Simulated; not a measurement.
**C2H3NS: single-point calculation**

- system: C2H3NS
- method: RHF-CCSD(T), frozen core/def2-TZVPP

The geometry comes from this level: PBE0-D4/def2-TZVP.

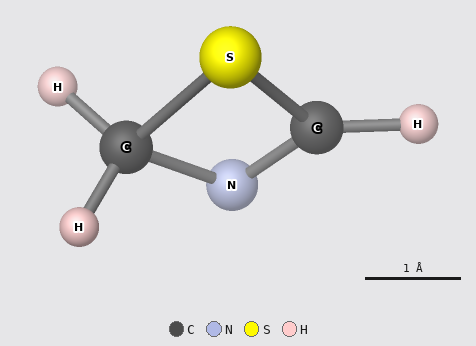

*The structure (ball-and-stick view, seen at a tilt).*

The input
```yaml
crystal:
  periodic: [false, false, false]
  atoms:
    - {symbol: C, position_ang: [-1.026006, 0.311230, -0.410267]}
    - {symbol: N, position_ang: [-0.419707, -0.813761, -0.380211]}
    - {symbol: C, position_ang: [0.767221, -0.311444, 0.289018]}
    - {symbol: S, position_ang: [0.093979, 1.412017, 0.362664]}
    - {symbol: H, position_ang: [-2.008911, 0.522296, -0.822942]}
    - {symbol: H, position_ang: [0.922800, -0.740343, 1.279224]}
    - {symbol: H, position_ang: [1.670614, -0.380006, -0.317485]}
basis:
  gaussian: {orbitals: def2-TZVPP}
correlation: {method: ccsd_t}
```

Launched with:
```bash
dft run in.yaml --threads 2 --pin off --events-out ev --progress --plain --max-ram 4352MiB
```

What the program printed
```
Functional definition: HF
  name "HF"
  cite "Fock, Z. Phys. 61, 126 (1930) doi:10.1007/BF01340294"
  parent pbe
  exchange = exact_x
  correlation = 0
1059 factors; integrals over basis functions are off by at most 9.7e-4 eV
mean field evaluation 1: about -14404.3984 eV, gradient 3.2e1 eV
mean field evaluation 2: about -14404.6947 eV, gradient 3.2e1 eV
mean field evaluation 4: about -14407.4365 eV, gradient 4.1e0 eV
mean field evaluation 8: about -14407.5249 eV, gradient 5.5e-1 eV
mean field evaluation 16: about -14407.5281 eV, gradient 2.5e-6 eV
mean field -14407.52810078 eV, -529.4668919305 hartree, gradient 2.5e-6 eV, S^2 0.000000; 0 other end points of the search recorded, 0 dependent functions left out
8 core orbitals not correlated: weight in the atoms' cores, before any rotation towards them, 1.000 or more for the frozen orbitals, at most 0.000 for the correlated occupied ones
reference -14407.52810078 eV, -529.4668919305 hartree; 11, 11 occupied and 158, 158 virtual orbitals, 1059 factors
second order -18.89354175 eV of doubles, -0.00000000 eV of singles
cycle   1  -18.90778147 eV  change   -1.4e-2 eV  update   1.1e-1
cycle   2  -19.45415227 eV  change   -5.5e-1 eV  update   3.3e-2
cycle   3  -19.57474329 eV  change   -1.2e-1 eV  update   1.7e-2
cycle   4  -19.56394500 eV  change    1.1e-2 eV  update   4.5e-3
cycle   5  -19.56498871 eV  change   -1.0e-3 eV  update   2.4e-3
cycle   6  -19.56545265 eV  change   -4.6e-4 eV  update   7.6e-4
cycle   7  -19.56499697 eV  change    4.6e-4 eV  update   3.9e-4
cycle   8  -19.56490984 eV  change    8.7e-5 eV  update   1.4e-4
cycle   9  -19.56492371 eV  change   -1.4e-5 eV  update   6.1e-5
cycle  10  -19.56489169 eV  change    3.2e-5 eV  update   2.1e-5
cycle  11  -19.56490466 eV  change   -1.3e-5 eV  update   8.4e-6
```

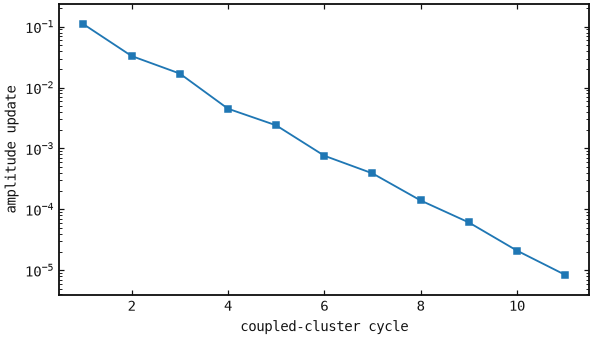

*Convergence of the coupled-cluster equations: amplitude update against the coupled-cluster cycle.*

The residual falls at every step.

```
perturbative correction -1.02286686 eV, -0.0375896636 hartree
Total energy: -14428.11587230 eV, -530.2234785788 hartree
```

Results in brief

- outcome: converged
- total energy: −14428.1159 eV
- mean-field energy: −14407.5281 eV
- CCSD correlation: −19.5649 eV
- (T) correction: −1.0229 eV
- T1 diagnostic: 0.014
- SCF solution under orbital rotations: stable
- hardware: 2 threads of Arm Neoverse V1, 23 GiB of memory available, shared host
- wall time: 42 s (CPU time 83 s)
- peak memory: 1.6 GiB
